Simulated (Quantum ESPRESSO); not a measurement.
# Neighbours in Sn₂Pt, shell by shell

Sn₂Pt, cubic, space group Fm3̄m (No. 225), with a = 6.395 Å. This is the relaxed structure, by LDA in Quantum ESPRESSO.

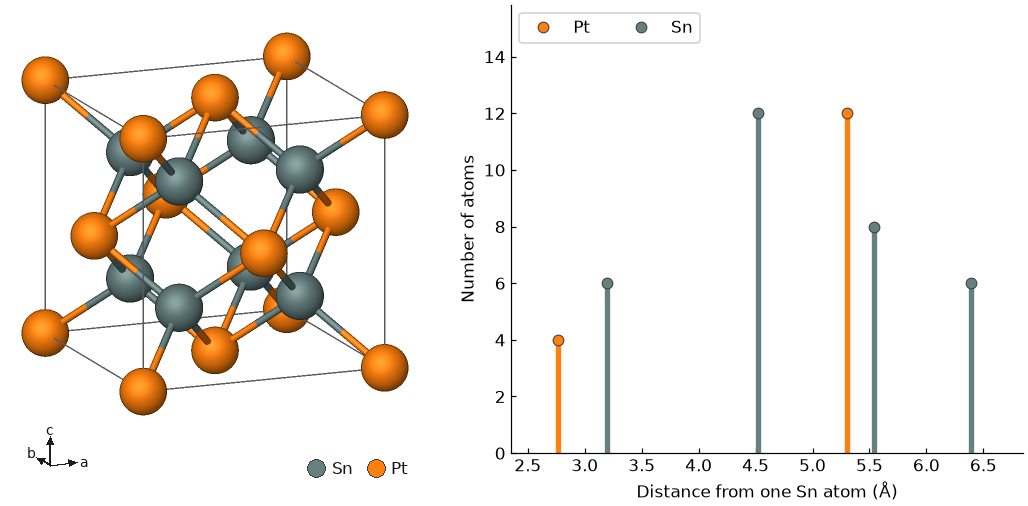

Counting outward from one Sn, the atoms come in shells: 4 Pt at 2.77 Å, 6 Sn at 3.20 Å, 12 Sn at 4.52 Å and 12 Pt at 5.30 Å. A pair distribution function has its peaks at these distances, each broadened by the atoms' motion. The nearest other Sn atoms lie 3.20 Å away, 1.15 times as far as the first shell.

```
distance (Å)  element  atoms
       2.769       Pt      4
       3.197       Sn      6
       4.522       Sn     12
       5.302       Pt     12
       5.538       Sn      8
       6.395       Sn      6
```

Measured cost: 40 s on 4 MPI ranks of Arm Neoverse V2, shared host (Quantum ESPRESSO's pw.x, cell relaxation, LDA, Sn2Pt, 3 atoms, k-mesh 9×9×9, cutoff 544.2 eV).

[This study's Quantum ESPRESSO runs used version 7.5.]
